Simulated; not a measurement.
# Single-point calculation of CHOSi (charge −1)

The run: single-point calculation of CHOSi, charge −1. Method and program: RKS PBE-D4/def2-TZVPPD.

The geometry comes from this level: PBE0-D4/def2-TZVPD.

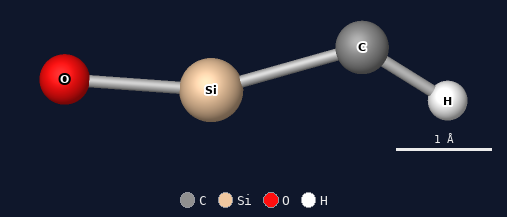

*The structure as given in the input (ball-and-stick view, seen at a tilt).*

## Summary

| quantity | value |
| --- | --- |
| outcome | converged |
| total energy | −10970.9285 eV |
| mean-field energy | −10970.8455 eV |
| dispersion energy | −0.0830 eV |
| SCF solution under orbital rotations | stable |
| hardware | 2 threads of Arm Neoverse V1, 95 GiB of memory available, shared host |
| wall time | 1.2 s (CPU time 2.2 s) |
| peak memory | 0.12 GiB |

## Input file
```yaml
crystal:
  periodic: [false, false, false]
  atoms:
    - {symbol: C, position_ang: [0.135602, -0.020494, 0.155272]}
    - {symbol: Si, position_ang: [0.439139, 1.492666, 0.775147]}
    - {symbol: O, position_ang: [0.336801, 3.027811, 0.936189]}
    - {symbol: H, position_ang: [0.553414, -0.976279, 0.458779]}
basis:
  gaussian: {orbitals: "def2-TZVPPD.json"}
total_charge: -1
hamiltonian: {xc: pbe, dispersion: d4}
```

Launch command:
```bash
dft run in.yaml --threads 2 --pin off --events-out ev --progress --plain --max-ram 4352MiB
```

## The program's output
```
Functional definition: PBE
  name "PBE"
  cite "Perdew, Burke & Ernzerhof, Phys. Rev. Lett. 77, 3865 (1996) doi:10.1103/PhysRevLett.77.3865"
  parent pbe
  parameter kappa = 0.804
  parameter beta = 0.06672455060314922
  exchange = pbe_x(kappa = kappa, mu = beta*pi^2/3)
  correlation = pbe_c(beta = beta)
722 factors; their error is unknown
mean field evaluation 1: about -10959.4918 eV, gradient 6.4e1 eV
mean field evaluation 2: about -10887.5501 eV, gradient 1.3e2 eV
mean field evaluation 4: about -10969.1064 eV, gradient 3.1e1 eV
mean field evaluation 8: about -10970.8589 eV, gradient 1.9e-1 eV
mean field evaluation 16: about -10970.8454 eV, gradient 9.2e-5 eV
mean field -10970.84542468 eV, -403.1711330510 hartree, gradient 1.7e-5 eV, S^2 0.000000; 0 other end points of the search recorded, 0 dependent functions left out
reference -10970.84546384 eV, -403.1711344900 hartree; 15, 15 occupied and 127, 127 virtual orbitals, 722 factors
Total energy: -10970.92848546 eV, -403.1741854781 hartree
```
